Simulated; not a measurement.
## C3H4Se: molecular dynamics (part 1 of 3)

The run: molecular dynamics of C3H4Se. Method and program: RKS r2SCAN/6-31G*.

The geometry comes from this level: PBE0-D4/def2-TZVP. Figures and captions count atoms from 1; the log counts them from 0 in places.

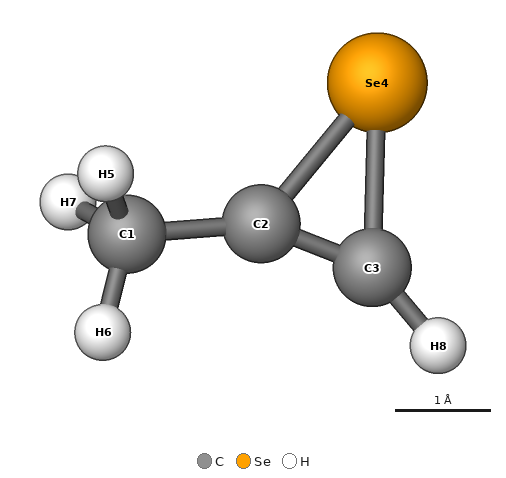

The input geometry (ball-and-stick view, seen at a tilt; atoms are numbered from 1 in the order of the input). Bond lengths as drawn: C–C 1.27 to 1.46 Å, C–H 1.08 to 1.09 Å and C–Se 1.98 to 2.00 Å.

## The input
```yaml
crystal:
  periodic: [false, false, false]
  atoms:
    - {symbol: C, position_ang: [-0.058641, 1.115612, -0.117381]}
    - {symbol: C, position_ang: [0.101093, -0.331818, -0.035652]}
    - {symbol: C, position_ang: [-0.190658, -1.492141, 0.396394]}
    - {symbol: Se, position_ang: [1.306183, -1.684557, -0.880624]}
    - {symbol: H, position_ang: [0.869001, 1.614111, 0.175304]}
    - {symbol: H, position_ang: [-0.867690, 1.449801, 0.536704]}
    - {symbol: H, position_ang: [-0.281867, 1.412392, -1.145364]}
    - {symbol: H, position_ang: [-0.785323, -2.140500, 1.014620]}
basis:
  gaussian: {orbitals: "6-31G*"}
hamiltonian: {xc: {name: r2SCAN}}
md: {timestep: 1 fs, n_steps: 50, ensemble: nve, temperature: 700, initial_velocities: maxwell_boltzmann, seed: 331}
```

Machine: 2 threads of Arm Neoverse V1, 23 GiB of memory available, shared host.

Command:
```bash
dft run in.yaml --threads 2 --pin off --events-out ev --progress --plain --max-ram 4352MiB
```

## Log
```
Functional definition: r2SCAN
  name "r2SCAN"
  cite "Furness, Kaplan, Ning, Perdew & Sun, J. Phys. Chem. Lett. 11, 8208 (2020) doi:10.1021/acs.jpclett.0c02405"
  cite "Furness, Kaplan, Ning, Perdew & Sun, J. Phys. Chem. Lett. 11, 9248 (2020) doi:10.1021/acs.jpclett.0c03077"
  parent r2scan
  parameter k0 = 0.174
  parameter k1 = 0.065
  parameter a1 = 4.9479
  exchange = r2scan_x(k0 = k0, k1 = k1, a1 = a1)
  correlation = r2scan_c
1037 factors; their error is unknown
mean field evaluation 1: about -68507.5339 eV, gradient 4.7e1 eV
mean field evaluation 2: about -68498.8571 eV, gradient 7.0e1 eV
mean field evaluation 4: about -68512.9923 eV, gradient 4.1e0 eV
mean field evaluation 8: about -68512.9540 eV, gradient 3.9e-1 eV
mean field evaluation 16: about -68512.9542 eV, gradient 4.0e-5 eV
mean field -68512.95415962 eV, -2517.8046256178 hartree, gradient 4.0e-5 eV, S^2 0.000000; 0 other end points of the search recorded, 0 dependent functions left out
the calculation of the forces begins
reference -68512.95416714 eV, -2517.8046258943 hartree; 28, 28 occupied and 60, 60 virtual orbitals, 1037 factors
md step     0: t =     0.00 fs  T =   700.0 K  F+E_penalty+E_count = -68512.95415962 eV  E_kin = 0.542892 eV  conserved = -68512.41126763 eV  (27 SCF iters)
these checks for a lower state are left out or cut short: starts, cluster_reference, orbital_swaps, neighbouring_geometries, increment
1037 factors; their error is unknown
mean field -68512.87757455 eV, -2517.8018111683 hartree, gradient 9.9e-6 eV, S^2 0.000000; 0 other end points of the search recorded, 0 dependent functions left out
the calculation of the forces begins
reference -68512.87758207 eV, -2517.8018114446 hartree; 28, 28 occupied and 60, 60 virtual orbitals, 1037 factors
md step     1: t =     1.00 fs  T =   607.1 K  F+E_penalty+E_count = -68512.87757455 eV  E_kin = 0.470804 eV  conserved = -68512.40677048 eV  (31 SCF iters)
[... from here on the SCF iterations and repeated set-up lines of each step are left out, up to the last step ...]
md step     2: t =     2.00 fs  T =   448.3 K  F+E_penalty+E_count = -68512.74138613 eV  E_kin = 0.347647 eV  conserved = -68512.39373925 eV  (32 SCF iters)
md step     3: t =     3.00 fs  T =   416.3 K  F+E_penalty+E_count = -68512.72092597 eV  E_kin = 0.322890 eV  conserved = -68512.39803642 eV  (32 SCF iters)
md step     4: t =     4.00 fs  T =   460.7 K  F+E_penalty+E_count = -68512.76489618 eV  E_kin = 0.357301 eV  conserved = -68512.40759478 eV  (32 SCF iters)
md step     5: t =     5.00 fs  T =   421.6 K  F+E_penalty+E_count = -68512.73252509 eV  E_kin = 0.326990 eV  conserved = -68512.40553546 eV  (32 SCF iters)
md step     6: t =     6.00 fs  T =   301.6 K  F+E_penalty+E_count = -68512.63366387 eV  E_kin = 0.233879 eV  conserved = -68512.39978495 eV  (33 SCF iters)
md step     7: t =     7.00 fs  T =   197.6 K  F+E_penalty+E_count = -68512.54924833 eV  E_kin = 0.153221 eV  conserved = -68512.39602740 eV  (32 SCF iters)
md step     8: t =     8.00 fs  T =   184.7 K  F+E_penalty+E_count = -68512.53850722 eV  E_kin = 0.143271 eV  conserved = -68512.39523670 eV  (32 SCF iters)
md step     9: t =     9.00 fs  T =   277.4 K  F+E_penalty+E_count = -68512.61333107 eV  E_kin = 0.215107 eV  conserved = -68512.39822430 eV  (32 SCF iters)
md step    10: t =    10.00 fs  T =   414.0 K  F+E_penalty+E_count = -68512.72582823 eV  E_kin = 0.321065 eV  conserved = -68512.40476347 eV  (31 SCF iters)
md step    11: t =    11.00 fs  T =   477.8 K  F+E_penalty+E_count = -68512.77995656 eV  E_kin = 0.370570 eV  conserved = -68512.40938658 eV  (31 SCF iters)
md step    12: t =    12.00 fs  T =   411.7 K  F+E_penalty+E_count = -68512.72176080 eV  E_kin = 0.319322 eV  conserved = -68512.40243916 eV  (31 SCF iters)
md step    13: t =    13.00 fs  T =   340.3 K  F+E_penalty+E_count = -68512.65743314 eV  E_kin = 0.263956 eV  conserved = -68512.39347670 eV  (31 SCF iters)
md step    14: t =    14.00 fs  T =   389.3 K  F+E_penalty+E_count = -68512.70320148 eV  E_kin = 0.301906 eV  conserved = -68512.40129595 eV  (32 SCF iters)
md step    15: t =    15.00 fs  T =   455.3 K  F+E_penalty+E_count = -68512.76075337 eV  E_kin = 0.353092 eV  conserved = -68512.40766128 eV  (32 SCF iters)
md step    16: t =    16.00 fs  T =   420.4 K  F+E_penalty+E_count = -68512.73036894 eV  E_kin = 0.326069 eV  conserved = -68512.40429995 eV  (32 SCF iters)
md step    17: t =    17.00 fs  T =   320.0 K  F+E_penalty+E_count = -68512.64742426 eV  E_kin = 0.248202 eV  conserved = -68512.39922269 eV  (49 SCF iters)
md step    18: t =    18.00 fs  T =   244.9 K  F+E_penalty+E_count = -68512.58628521 eV  E_kin = 0.189917 eV  conserved = -68512.39636782 eV  (32 SCF iters)
md step    19: t =    19.00 fs  T =   251.1 K  F+E_penalty+E_count = -68512.59146069 eV  E_kin = 0.194707 eV  conserved = -68512.39675408 eV  (32 SCF iters)
md step    20: t =    20.00 fs  T =   328.9 K  F+E_penalty+E_count = -68512.65589451 eV  E_kin = 0.255050 eV  conserved = -68512.40084428 eV  (32 SCF iters)
md step    21: t =    21.00 fs  T =   398.5 K  F+E_penalty+E_count = -68512.71617487 eV  E_kin = 0.309066 eV  conserved = -68512.40710876 eV  (31 SCF iters)
md step    22: t =    22.00 fs  T =   357.0 K  F+E_penalty+E_count = -68512.68536155 eV  E_kin = 0.276869 eV  conserved = -68512.40849272 eV  (32 SCF iters)
md step    23: t =    23.00 fs  T =   214.2 K  F+E_penalty+E_count = -68512.56373598 eV  E_kin = 0.166157 eV  conserved = -68512.39757915 eV  (32 SCF iters)
md step    24: t =    24.00 fs  T =   152.1 K  F+E_penalty+E_count = -68512.51075596 eV  E_kin = 0.118000 eV  conserved = -68512.39275635 eV  (32 SCF iters)
md step    25: t =    25.00 fs  T =   238.2 K  F+E_penalty+E_count = -68512.58905325 eV  E_kin = 0.184767 eV  conserved = -68512.40428669 eV  (32 SCF iters)
md step    26: t =    26.00 fs  T =   304.7 K  F+E_penalty+E_count = -68512.64409824 eV  E_kin = 0.236308 eV  conserved = -68512.40778992 eV  (31 SCF iters)
md step    27: t =    27.00 fs  T =   263.9 K  F+E_penalty+E_count = -68512.60695355 eV  E_kin = 0.204633 eV  conserved = -68512.40232088 eV  (31 SCF iters)
md step    28: t =    28.00 fs  T =   191.8 K  F+E_penalty+E_count = -68512.54583090 eV  E_kin = 0.148747 eV  conserved = -68512.39708359 eV  (32 SCF iters)
md step    29: t =    29.00 fs  T =   186.0 K  F+E_penalty+E_count = -68512.53953229 eV  E_kin = 0.144266 eV  conserved = -68512.39526633 eV  (33 SCF iters)
md step    30: t =    30.00 fs  T =   283.1 K  F+E_penalty+E_count = -68512.61690475 eV  E_kin = 0.219582 eV  conserved = -68512.39732265 eV  (32 SCF iters)
md step    31: t =    31.00 fs  T =   441.4 K  F+E_penalty+E_count = -68512.74529350 eV  E_kin = 0.342359 eV  conserved = -68512.40293409 eV  (33 SCF iters)
md step    32: t =    32.00 fs  T =   554.8 K  F+E_penalty+E_count = -68512.83954461 eV  E_kin = 0.430258 eV  conserved = -68512.40928681 eV  (32 SCF iters)
md step    33: t =    33.00 fs  T =   528.2 K  F+E_penalty+E_count = -68512.81693776 eV  E_kin = 0.409670 eV  conserved = -68512.40726744 eV  (31 SCF iters)
md step    34: t =    34.00 fs  T =   428.0 K  F+E_penalty+E_count = -68512.72701927 eV  E_kin = 0.331943 eV  conserved = -68512.39507626 eV  (31 SCF iters)
md step    35: t =    35.00 fs  T =   436.4 K  F+E_penalty+E_count = -68512.73599320 eV  E_kin = 0.338443 eV  conserved = -68512.39754983 eV  (31 SCF iters)
md step    36: t =    36.00 fs  T =   521.0 K  F+E_penalty+E_count = -68512.81286263 eV  E_kin = 0.404059 eV  conserved = -68512.40880398 eV  (32 SCF iters)
md step    37: t =    37.00 fs  T =   503.2 K  F+E_penalty+E_count = -68512.79794512 eV  E_kin = 0.390291 eV  conserved = -68512.40765364 eV  (31 SCF iters)
md step    38: t =    38.00 fs  T =   370.1 K  F+E_penalty+E_count = -68512.68765437 eV  E_kin = 0.287024 eV  conserved = -68512.40063044 eV  (31 SCF iters)
md step    39: t =    39.00 fs  T =   237.0 K  F+E_penalty+E_count = -68512.57952548 eV  E_kin = 0.183843 eV  conserved = -68512.39568272 eV  (31 SCF iters)
md step    40: t =    40.00 fs  T =   200.2 K  F+E_penalty+E_count = -68512.55014202 eV  E_kin = 0.155277 eV  conserved = -68512.39486528 eV  (31 SCF iters)
md step    41: t =    41.00 fs  T =   277.5 K  F+E_penalty+E_count = -68512.61320169 eV  E_kin = 0.215255 eV  conserved = -68512.39794626 eV  (33 SCF iters)
md step    42: t =    42.00 fs  T =   407.9 K  F+E_penalty+E_count = -68512.72027190 eV  E_kin = 0.316327 eV  conserved = -68512.40394470 eV  (33 SCF iters)
md step    43: t =    43.00 fs  T =   480.1 K  F+E_penalty+E_count = -68512.78150047 eV  E_kin = 0.372320 eV  conserved = -68512.40918049 eV  (33 SCF iters)
md step    44: t =    44.00 fs  T =   424.5 K  F+E_penalty+E_count = -68512.73365160 eV  E_kin = 0.329223 eV  conserved = -68512.40442827 eV  (32 SCF iters)
md step    45: t =    45.00 fs  T =   344.1 K  F+E_penalty+E_count = -68512.66073464 eV  E_kin = 0.266844 eV  conserved = -68512.39389096 eV  (33 SCF iters)
md step    46: t =    46.00 fs  T =   388.3 K  F+E_penalty+E_count = -68512.70163852 eV  E_kin = 0.301168 eV  conserved = -68512.40047030 eV  (33 SCF iters)
md step    47: t =    47.00 fs  T =   467.4 K  F+E_penalty+E_count = -68512.77176977 eV  E_kin = 0.362486 eV  conserved = -68512.40928388 eV  (32 SCF iters)
md step    48: t =    48.00 fs  T =   428.8 K  F+E_penalty+E_count = -68512.73851647 eV  E_kin = 0.332527 eV  conserved = -68512.40598949 eV  (49 SCF iters)
md step    49: t =    49.00 fs  T =   299.8 K  F+E_penalty+E_count = -68512.63184896 eV  E_kin = 0.232492 eV  conserved = -68512.39935720 eV  (31 SCF iters)
these checks for a lower state are left out or cut short: starts, cluster_reference, orbital_swaps, neighbouring_geometries, increment
1037 factors; their error is unknown
mean field -68512.54678160 eV, -2517.7896547517 hartree, gradient 1.2e-5 eV, S^2 0.000000; 0 other end points of the search recorded, 0 dependent functions left out
the calculation of the forces begins
reference -68512.54678913 eV, -2517.7896550284 hartree; 28, 28 occupied and 60, 60 virtual orbitals, 1037 factors
1037 factors; their error is unknown
mean field evaluation 416: about -68512.6240 eV, gradient 1.5e-4 eV
mean field -68512.54678160 eV, -2517.7896547517 hartree, gradient 1.2e-5 eV, S^2 0.000000; 1 other end points of the search recorded, 0 dependent functions left out
the calculation of the forces begins
reference -68512.54678913 eV, -2517.7896550284 hartree; 28, 28 occupied and 60, 60 virtual orbitals, 1037 factors
md step    50: t =    50.00 fs  T =   194.9 K  F+E_penalty+E_count = -68512.54678160 eV  E_kin = 0.151151 eV  conserved = -68512.39563107 eV  (48 SCF iters)
```

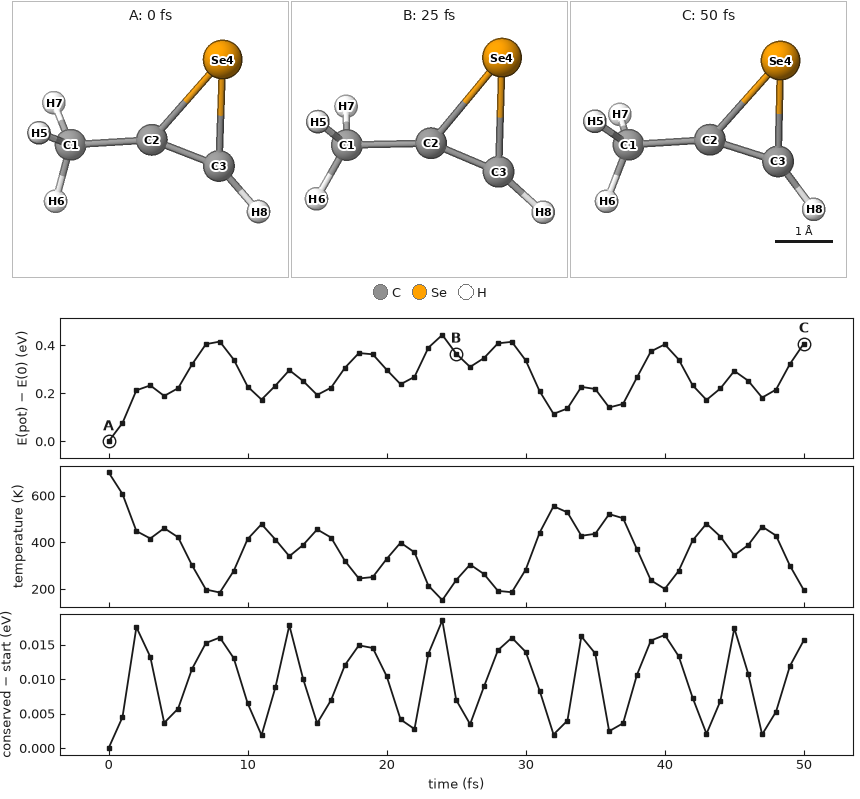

Frames of the molecular dynamics (ball-and-stick, seen at a tilt) above the curves, on which the letters mark them. The trajectory kept here has 51 frames over 50 fs. The temperature starts at 700 K, ranges from 152 to 700 K and averages 362 K over the second half. The potential energy ends 0.407 eV above its first value. The conserved quantity stays within 0.019 eV. After an unweighted best fit of the last frame on the first, the root-mean-square displacement is 0.15 Å, and H7 has moved furthest (0.26 Å).

```
Total energy: -68512.54678913 eV, -2517.7896550284 hartree
Atom 0 at    -0.063754     1.117058    -0.121726 Å, force     2.632573     0.479856     0.075579 eV/Å
Atom 1 at     0.106856    -0.334216    -0.037449 Å, force    -0.060122     1.822039     0.241095 eV/Å
Atom 2 at    -0.144081    -1.518896     0.326741 Å, force    -1.685747    -0.768867     1.501824 eV/Å
Atom 3 at     1.298291    -1.681111    -0.868899 Å, force     1.695312    -0.723072    -1.408979 eV/Å
Atom 4 at     1.009545     1.638273     0.023338 Å, force    -2.230143    -0.976054    -1.013023 eV/Å
Atom 5 at    -0.628237     1.555991     0.679750 Å, force    -0.814536    -0.114105     0.629197 eV/Å
Atom 6 at    -0.573291     1.293825    -1.076206 Å, force     0.465866     0.679910    -0.124484 eV/Å
Atom 7 at    -0.818346    -2.092158     0.938918 Å, force    -0.003203    -0.399708     0.098791 eV/Å
Dipole moment:    -0.404028     0.397195     0.279722 e Å
```

## Trajectory as extended XYZ (Å, eV, eV/Å), 51 frames, from step=0 to step=50
```
8
Properties=species:S:1:pos:R:3:forces:R:3 step=0 time_fs=0.0 energy=-68512.95416 temperature=700.0
C    -0.0586    1.1156   -0.1174    0.0152   0.0459  -0.0205
C     0.1011   -0.3318   -0.0357   -0.0635   0.6373  -0.0412
C    -0.1907   -1.4921    0.3964   -0.2740  -0.5141   0.3176
Se    1.3062   -1.6846   -0.8806    0.4345  -0.2803  -0.3363
H     0.8690    1.6141    0.1753    0.1214   0.0969   0.0359
H    -0.8677    1.4498    0.5367   -0.1112   0.0542   0.0884
H    -0.2819    1.4124   -1.1454   -0.0322   0.0709  -0.1396
H    -0.7853   -2.1405    1.0146   -0.0904  -0.1107   0.0957
8
Properties=species:S:1:pos:R:3:forces:R:3 step=1 time_fs=1.0 energy=-68512.87758 temperature=607.1
C    -0.0506    1.1127   -0.1237   -2.3716  -0.5910   0.0058
C     0.0967   -0.3260   -0.0261    0.0560   0.1265  -0.1244
C    -0.1981   -1.4890    0.3988   -0.2490  -0.4929   0.3164
Se    1.3079   -1.6849   -0.8821    0.2611  -0.2375  -0.1891
H     0.8178    1.5871    0.1875    2.0289   1.1427   0.4180
H    -0.8608    1.4380    0.5630    0.1579  -0.0689  -0.3314
H    -0.3115    1.3958   -1.1475    0.0945   0.1619  -0.0719
H    -0.8032   -2.1291    1.0240    0.0223  -0.0407  -0.0234
8
Properties=species:S:1:pos:R:3:forces:R:3 step=2 time_fs=2.0 energy=-68512.74139 temperature=448.3
C    -0.0445    1.1093   -0.1301   -4.0601  -0.9936  -0.0365
C     0.0924   -0.3201   -0.0166    0.1585  -0.4090  -0.1877
C    -0.2058   -1.4863    0.4014   -0.2017  -0.4229   0.2926
Se    1.3097   -1.6853   -0.8835    0.0904  -0.1973  -0.0445
H     0.7861    1.5710    0.2036    3.3433   1.8963   0.7124
H    -0.8523    1.4255    0.5861    0.2999  -0.1300  -0.6487
H    -0.3402    1.3807   -1.1503    0.2434   0.2389   0.0441
H    -0.8209   -2.1182    1.0331    0.1265   0.0176  -0.1317
8
Properties=species:S:1:pos:R:3:forces:R:3 step=3 time_fs=3.0 energy=-68512.72093 temperature=416.3
C    -0.0417    1.1051   -0.1364   -3.8410  -0.5142   0.4027
C     0.0882   -0.3145   -0.0073    0.2555  -0.9281  -0.2500
C    -0.2136   -1.4840    0.4042   -0.1144  -0.3088   0.2333
Se    1.3115   -1.6857   -0.8850   -0.0754  -0.1600   0.0955
H     0.7864    1.5730    0.2266    2.9095   1.6829   0.3881
H    -0.8410    1.4118    0.6031    0.2893  -0.1117  -0.8075
H    -0.3666    1.3679   -1.1527    0.3824   0.3036   0.1375
H    -0.8373   -2.1070    1.0409    0.1941   0.0364  -0.1996
```

Timing: the run behind this (8 atoms in its input) took 2.3 min (wall time) on 2 threads of Arm Neoverse V1. The machine was shared, and the program was a development build.
